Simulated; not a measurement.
# Bi: a two-dimensional strain map

This session takes Bi and sets out to map the energy over biaxial and axial strain.

Method: DFT r2SCAN, scalar-relativistic, plane waves, PAW.

### Step 1. The system as given

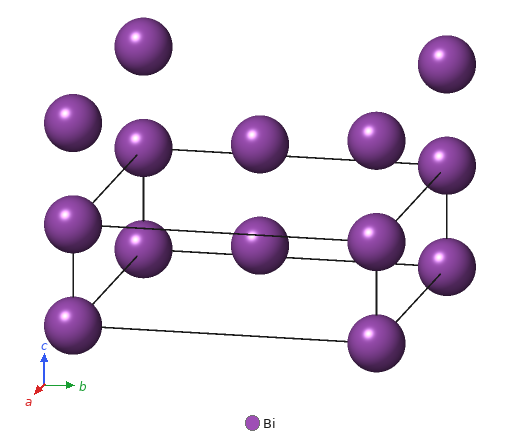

The starting structure, seen slightly off an axis (bismuth purple). 1×1×2 cells are drawn. Atoms on the faces are drawn again on the opposite ones. The cell drawn here is the conventional one.

As a file:

```cif
data_structure
_symmetry_space_group_name_H-M 'I4/mmm'
_symmetry_Int_Tables_number 139
_cell_length_a 8.5150
_cell_length_b 8.5150
_cell_length_c 2.8611
_cell_angle_alpha 90.000
_cell_angle_beta 90.000
_cell_angle_gamma 90.000
_cell_volume 207.44
loop_
_atom_site_label
_atom_site_type_symbol
_atom_site_symmetry_multiplicity
_atom_site_Wyckoff_symbol
_atom_site_fract_x
_atom_site_fract_y
_atom_site_fract_z
_atom_site_occupancy
Bi1 Bi 2 a 0.00000 0.00000 0.00000 1
```

The structure comes from the Materials Project (structure only).

### Step 2. Probe: one point at the start

File input.yaml:

```yaml
crystal:
  lattice:
    - [-4.257482, 4.257482, 1.430564]
    - [4.257482, -4.257482, 1.430564]
    - [4.257482, 4.257482, -1.430564]
  atoms:
    - { symbol: Bi, position: [0.0, 0.0, 0.0] }
basis:
  ecutwfc: 500
kpoints:
  mp_grid: { grid: [6, 6, 6] }
hamiltonian:
  xc: r2scan
scf:
  occupations: { method: gaussian, width: 0.1 }
output:
  forces: true
  stress: true
  eigenvalues: true
```

Started as:

```sh
$ dft run input.yaml --threads 1 --pin off --max-ram 1228MiB --backend cpu --events-out ev --progress --plain --runs-dir out
```

The log of the run, shortened:

```text
[...]
SCF converged after 6 iterations
Free energy (F): -12409.780614 eV
[...]
E sigma→0 (E₀):  -12409.780614 eV
Fermi energy:    0.102046 eV
[...]
--- Forces (eV/Å), atoms counted from 1 ---
  atom   1  Bi     0.00000000     0.00000000     0.00000000
[...]
--- Stress (GPa, compression-positive) ---
       -0.091124       0.000000       0.000000
        0.000000      -0.091124       0.000000
        0.000000       0.000000       3.520642
  P = ⅓ Tr σ = 1.1128 GPa (11.128 kbar)
--- Band table (eV; the first three rows and the last of 30) ---
  k-point 0: bands = ["-23.4089", "-23.0119", "-23.0118", "-22.7296", "-22.7296", "-11.9201", "-1.3246", "-1.3246", "3.1078", "5.0349", "7.8145", "8.3771"]
[...]
```

It took 3.1 s on 1 thread of an x86-64 CPU, shared host; peak memory 0.61 GiB.

The cell is taken as given, not relaxed at this level.

### Step 3. The reference: the undisturbed cell on the scan's mesh

input.yaml, as its differences from that of step 2:

```diff
@@ -10,3 +10,3 @@
 kpoints:
-  mp_grid: { grid: [6, 6, 6] }
+  mp_grid: { grid: [10, 10, 10] }
 hamiltonian:
@@ -14,3 +14,3 @@
 scf:
-  occupations: { method: gaussian, width: 0.1 }
+  occupations: { method: gaussian, width: 0.05 }
 output:
```

Started as:

```sh
$ dft run input.yaml --threads 1 --pin off --max-ram 1228MiB --backend cpu --events-out ev --progress --plain --runs-dir out
```

The log of the run, shortened:

```text
Warning: RAYON_NUM_THREADS=1 ignored (pool sized by the plan → 1); use --threads N
[...]
Pseudopotentials: kind: paw
Pseudopotential: Bi, paw, valence charge 15, recommended cutoff 500 eV (meta_gga), Bi.paw
Functional definition: r2SCAN
[...]
Crystal: 1 atoms, lattice volume = 103.722 Å³
Basis set: ecut = 500 eV, 2633 PW (Γ), FFT grids on a1+a2, a2, a3, exchange–correlation on 96×192×192 points (64 copies of the dense FFT grid, shifted against one another)
Bands: 12, of which v1, the nominal top of the filled ones, is band 8 counted from 1 (7 counted from 0)
Symmetry: 16 space group operations
Space group: I4/mmm (ITA 139), of the structure as read, at distance tolerance 4.7e-5 Å
k-points: 102 of 1000
[...]
SCF iter   1: F=—  HF=-12409.725679 eV  |F-HF|=—  |Δ(HF+E_count)|=         —  Δρ=5.74e-3  dr2=7.86e-2  dr2_τ=5.10e-4  ethr=1.77e-3  ⟨swp⟩=5.8  Hψ=8221  notcnv=0
[...]
SCF iter   8: F=-12409.711689 eV  HF=-12409.711689 eV  |F-HF|=3.18e-9  |Δ(HF+E_count)|=   1.38e-7  Δρ=2.28e-6  dr2=2.80e-9  dr2_τ=3.84e-10  ethr=6.67e-10  ⟨swp⟩=8.8  Hψ=6740  notcnv=0
[...]
SCF converged after 8 iterations
Free energy (F): -12409.711689 eV
[...]
E sigma→0 (E₀):  -12409.709105 eV
Entropy (-TS):   -0.005168 eV (-5.168 meV/atom)
Fermi energy:    0.103816 eV
[...]
--- Forces (eV/Å), atoms counted from 1 ---
  atom   1  Bi     0.00000000    -0.00000000     0.00000000
[...]
--- Stress (GPa, compression-positive) ---
       -0.328774       0.000000      -0.000000
        0.000000      -0.328774       0.000000
        0.000000      -0.000000      -1.323066
  P = ⅓ Tr σ = -0.6602 GPa (-6.602 kbar)
--- Band table (eV; the first three rows and the last of 102) ---
  k-point 0: bands = ["-24.0948", "-23.4061", "-23.4061", "-23.3217", "-23.3217", "-12.3346", "-1.5788", "-1.5788", "3.1131", "5.0206", "7.7395", "8.4155"]
[...]
```

It took 7.7 s on 1 thread of an x86-64 CPU, shared host; peak memory 0.7 GiB.

Reference values: F = -12409.7117 eV; pressure -0.66 GPa; largest force 0.000 eV/Å; gap on the mesh none (metal).

### Step 4. Next: a two-dimensional strain map

The cell is strained by p along both x and y and by q along z, with fractional coordinates fixed.

### Step 5. At p = -0.030, q = -0.030

input.yaml, as its differences from that of step 3:

```diff
@@ -2,5 +2,5 @@
   lattice:
-    - [-4.257482, 4.257482, 1.430564]
-    - [4.257482, -4.257482, 1.430564]
-    - [4.257482, 4.257482, -1.430564]
+    - [-4.12975754, 4.12975754, 1.38764708]
+    - [4.12975754, -4.12975754, 1.38764708]
+    - [4.12975754, 4.12975754, -1.38764708]
   atoms:
```

Started as:

```sh
$ dft run input.yaml --threads 1 --pin off --max-ram 1228MiB --backend cpu --events-out ev --progress --plain --runs-dir out
```

The log of the run, shortened:

```text
Warning: RAYON_NUM_THREADS=1 ignored (pool sized by the plan → 1); use --threads N
[...]
Pseudopotentials: kind: paw
Pseudopotential: Bi, paw, valence charge 15, recommended cutoff 500 eV (meta_gga), Bi.paw
Functional definition: r2SCAN
[...]
Crystal: 1 atoms, lattice volume = 94.665 Å³
Basis set: ecut = 500 eV, 2369 PW (Γ), FFT grids on a1+a2, a2, a3, exchange–correlation on 96×180×180 points (64 copies of the dense FFT grid, shifted against one another)
Bands: 12, of which v1, the nominal top of the filled ones, is band 8 counted from 1 (7 counted from 0)
Symmetry: 16 space group operations
Space group: I4/mmm (ITA 139), of the structure as read, at distance tolerance 4.6e-5 Å
k-points: 102 of 1000
[...]
SCF iter   1: F=—  HF=-12409.752991 eV  |F-HF|=—  |Δ(HF+E_count)|=         —  Δρ=5.45e-3  dr2=6.49e-2  dr2_τ=5.46e-4  ethr=1.77e-3  ⟨swp⟩=5.8  Hψ=8143  notcnv=0
[...]
SCF iter   7: F=-12409.739541 eV  HF=-12409.739541 eV  |F-HF|=5.09e-9  |Δ(HF+E_count)|=   2.46e-7  Δρ=1.80e-6  dr2=2.68e-9  dr2_τ=6.25e-10  ethr=6.67e-10  ⟨swp⟩=9.3  Hψ=6887  notcnv=0
[...]
SCF converged after 7 iterations
Free energy (F): -12409.739541 eV
[...]
E sigma→0 (E₀):  -12409.738584 eV
Entropy (-TS):   -0.001913 eV (-1.913 meV/atom)
Fermi energy:    0.583883 eV
[...]
--- Forces (eV/Å), atoms counted from 1 ---
  atom   1  Bi     0.00000000    -0.00000000     0.00000000
[...]
--- Stress (GPa, compression-positive) ---
       -0.420334       0.000000       0.000000
        0.000000      -0.420334       0.000000
        0.000000      -0.000000       0.769911
  P = ⅓ Tr σ = -0.0236 GPa (-0.236 kbar)
--- Band table (eV; the first three rows and the last of 102) ---
  k-point 0: bands = ["-23.9192", "-23.0058", "-23.0058", "-22.9118", "-22.9118", "-12.1892", "-1.2976", "-1.2976", "3.4936", "5.4427", "8.3625", "9.0692"]
[...]
```

Wall time 7.3 s (1 thread of an x86-64 CPU, shared host); peak memory 0.66 GiB.

### Step 6. Point p = -0.030, q = 0.000

input.yaml, as its differences from that of step 5:

```diff
@@ -2,5 +2,5 @@
   lattice:
-    - [-4.12975754, 4.12975754, 1.38764708]
-    - [4.12975754, -4.12975754, 1.38764708]
-    - [4.12975754, 4.12975754, -1.38764708]
+    - [-4.12975754, 4.12975754, 1.430564]
+    - [4.12975754, -4.12975754, 1.430564]
+    - [4.12975754, 4.12975754, -1.430564]
   atoms:
```

Started as:

```sh
$ dft run input.yaml --threads 1 --pin off --max-ram 1228MiB --backend cpu --events-out ev --progress --plain --runs-dir out
```

The log of the run, shortened:

```text
Warning: RAYON_NUM_THREADS=1 ignored (pool sized by the plan → 1); use --threads N
[...]
Pseudopotentials: kind: paw
Pseudopotential: Bi, paw, valence charge 15, recommended cutoff 500 eV (meta_gga), Bi.paw
Functional definition: r2SCAN
[...]
Crystal: 1 atoms, lattice volume = 97.592 Å³
Basis set: ecut = 500 eV, 2441 PW (Γ), FFT grids on a1+a2, a2, a3, exchange–correlation on 96×180×180 points (64 copies of the dense FFT grid, shifted against one another)
Bands: 12, of which v1, the nominal top of the filled ones, is band 8 counted from 1 (7 counted from 0)
Symmetry: 16 space group operations
Space group: I4/mmm (ITA 139), of the structure as read, at distance tolerance 4.6e-5 Å
k-points: 102 of 1000
[...]
SCF iter   1: F=—  HF=-12409.740865 eV  |F-HF|=—  |Δ(HF+E_count)|=         —  Δρ=5.92e-3  dr2=7.97e-2  dr2_τ=5.11e-4  ethr=1.77e-3  ⟨swp⟩=5.8  Hψ=8139  notcnv=0
[...]
SCF iter   8: F=-12409.725700 eV  HF=-12409.725700 eV  |F-HF|=1.00e-9  |Δ(HF+E_count)|=   5.05e-8  Δρ=1.13e-6  dr2=1.60e-9  dr2_τ=2.70e-10  ethr=1.94e-10  ⟨swp⟩=3.2  Hψ=4493  notcnv=0
[...]
SCF converged after 8 iterations
Free energy (F): -12409.725700 eV
[...]
E sigma→0 (E₀):  -12409.723480 eV
Entropy (-TS):   -0.004440 eV (-4.440 meV/atom)
Fermi energy:    0.390050 eV
[...]
--- Forces (eV/Å), atoms counted from 1 ---
  atom   1  Bi     0.00000000     0.00000000     0.00000000
[...]
--- Stress (GPa, compression-positive) ---
       -0.405562       0.000000      -0.000000
        0.000000      -0.405562       0.000000
        0.000000      -0.000000      -1.483591
  P = ⅓ Tr σ = -0.7649 GPa (-7.649 kbar)
--- Band table (eV; the first three rows and the last of 102) ---
  k-point 0: bands = ["-23.8087", "-23.1160", "-23.1160", "-23.0343", "-23.0343", "-12.0461", "-1.2439", "-1.2439", "3.3758", "5.3382", "8.2923", "8.9600"]
[...]
```

It took 7.9 s on 1 thread of an x86-64 CPU, shared host; peak memory 0.66 GiB.

### Step 7. At p = -0.030, q = 0.030

input.yaml, as its differences from that of step 6:

```diff
@@ -2,5 +2,5 @@
   lattice:
-    - [-4.12975754, 4.12975754, 1.430564]
-    - [4.12975754, -4.12975754, 1.430564]
-    - [4.12975754, 4.12975754, -1.430564]
+    - [-4.12975754, 4.12975754, 1.47348092]
+    - [4.12975754, -4.12975754, 1.47348092]
+    - [4.12975754, 4.12975754, -1.47348092]
   atoms:
```

Started as:

```sh
$ dft run input.yaml --threads 1 --pin off --max-ram 1228MiB --backend cpu --events-out ev --progress --plain --runs-dir out
```

The log of the run, shortened:

```text
[...]
SCF converged after 7 iterations
Free energy (F): -12409.695948 eV
[...]
E sigma→0 (E₀):  -12409.692299 eV
Entropy (-TS):   -0.007297 eV (-7.297 meV/atom)
Fermi energy:    0.208808 eV
[...]
--- Forces (eV/Å), atoms counted from 1 ---
  atom   1  Bi     0.00000000    -0.00000000     0.00000000
[...]
--- Stress (GPa, compression-positive) ---
       -0.298242       0.000000       0.000000
        0.000000      -0.298242      -0.000000
       -0.000000       0.000000      -1.796440
  P = ⅓ Tr σ = -0.7976 GPa (-7.976 kbar)
--- Band table (eV; the first three rows and the last of 102) ---
  k-point 0: bands = ["-23.5469", "-23.1197", "-23.1196", "-22.9820", "-22.9820", "-11.7999", "-1.1281", "-1.1281", "3.2593", "5.2440", "8.2493", "8.7397"]
[...]
```

Run time: 7.9 s. Hardware: 1 thread of an x86-64 CPU, shared host; peak memory 0.66 GiB.

### Step 8. p = 0.000, q = -0.030

input.yaml, as its differences from that of step 7:

```diff
@@ -2,5 +2,5 @@
   lattice:
-    - [-4.12975754, 4.12975754, 1.47348092]
-    - [4.12975754, -4.12975754, 1.47348092]
-    - [4.12975754, 4.12975754, -1.47348092]
+    - [-4.257482, 4.257482, 1.38764708]
+    - [4.257482, -4.257482, 1.38764708]
+    - [4.257482, 4.257482, -1.38764708]
   atoms:
```

Started as:

```sh
$ dft run input.yaml --threads 1 --pin off --max-ram 1228MiB --backend cpu --events-out ev --progress --plain --runs-dir out
```

The log of the run, shortened:

```text
Warning: RAYON_NUM_THREADS=1 ignored (pool sized by the plan → 1); use --threads N
[...]
Pseudopotentials: kind: paw
Pseudopotential: Bi, paw, valence charge 15, recommended cutoff 500 eV (meta_gga), Bi.paw
Functional definition: r2SCAN
[...]
Crystal: 1 atoms, lattice volume = 100.611 Å³
Basis set: ecut = 500 eV, 2569 PW (Γ), FFT grids on a1+a2, a2, a3, exchange–correlation on 96×192×192 points (64 copies of the dense FFT grid, shifted against one another)
Bands: 12, of which v1, the nominal top of the filled ones, is band 8 counted from 1 (7 counted from 0)
Symmetry: 16 space group operations
Space group: I4/mmm (ITA 139), of the structure as read, at distance tolerance 4.7e-5 Å
k-points: 102 of 1000
[...]
SCF iter   1: F=—  HF=-12409.737924 eV  |F-HF|=—  |Δ(HF+E_count)|=         —  Δρ=5.27e-3  dr2=6.33e-2  dr2_τ=5.47e-4  ethr=1.77e-3  ⟨swp⟩=5.8  Hψ=8190  notcnv=0
[...]
SCF iter   7: F=-12409.725450 eV  HF=-12409.725450 eV  |F-HF|=7.52e-9  |Δ(HF+E_count)|=   3.26e-7  Δρ=1.98e-6  dr2=3.57e-9  dr2_τ=6.92e-10  ethr=6.67e-10  ⟨swp⟩=9.6  Hψ=6901  notcnv=0
[...]
SCF converged after 7 iterations
Free energy (F): -12409.725450 eV
[...]
E sigma→0 (E₀):  -12409.724354 eV
Entropy (-TS):   -0.002191 eV (-2.191 meV/atom)
Fermi energy:    0.280614 eV
[...]
--- Forces (eV/Å), atoms counted from 1 ---
  atom   1  Bi     0.00000000     0.00000000     0.00000000
[...]
--- Stress (GPa, compression-positive) ---
       -0.341174       0.000000       0.000000
        0.000000      -0.341174       0.000000
        0.000000      -0.000000       0.722045
  P = ⅓ Tr σ = 0.0132 GPa (0.132 kbar)
--- Band table (eV; the first three rows and the last of 102) ---
  k-point 0: bands = ["-24.2234", "-23.3097", "-23.3096", "-23.2159", "-23.2159", "-12.4919", "-1.6431", "-1.6431", "3.2251", "5.1197", "7.8039", "8.5206"]
[...]
```

Wall time 7.2 s (1 thread of an x86-64 CPU, shared host); peak memory 0.7 GiB.

(Part 1 of 2 ends here.)
